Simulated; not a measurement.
# Real and imaginary parts of ε for BaWO₄

BaWO₄ (space group I4₁/a, No. 88); a = 5.630 Å and c = 12.750 Å. The run used PBEsol and spin–orbit coupling, from independent transitions between the bands, on a mesh of 6 × 6 × 6 k-points with the bands interpolated in between, with Gaussian lines of 0.17 eV full width.

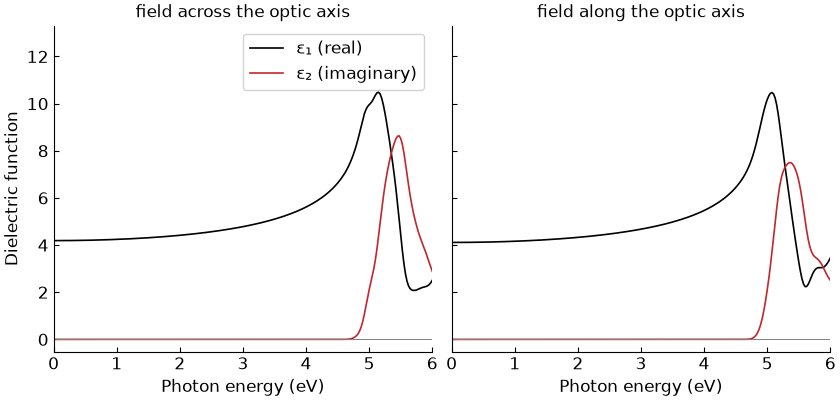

With the ions held still, the dielectric constant at zero frequency is 4.19 with the field across the optic axis; its root, 2.05, is the refractive index between the lattice vibrations and the gap. ε₂ is largest at 5.5 eV, where it reaches 8.63. This ε₁ stays positive throughout the range shown. With the field along the optic axis, ε₁ starts from 4.11 (an index of 2.03). ε₂ is largest at 5.3 eV, where it reaches 7.50. This ε₁ stays positive throughout the range shown. The smallest vertical gap is 4.74 eV.

The attraction between electron and hole is left out; with a gap this wide it binds excitons that shape the first part of a measured spectrum. Local fields are left out too. Since PBEsol tends to underestimate gaps, a measured spectrum probably starts at higher energy, and what the run absorbs below the true gap is an error of the functional.

Values given without a source come from calculations.

Run time: 9.5 min on 16 threads of Arm Neoverse N1, shared host (SCF, optical response and bands, PBEsol, spin-orbit, BaWO4, 12 atoms, k-mesh 5×5×5, cutoff 420 eV, dense mesh 6×6×6).
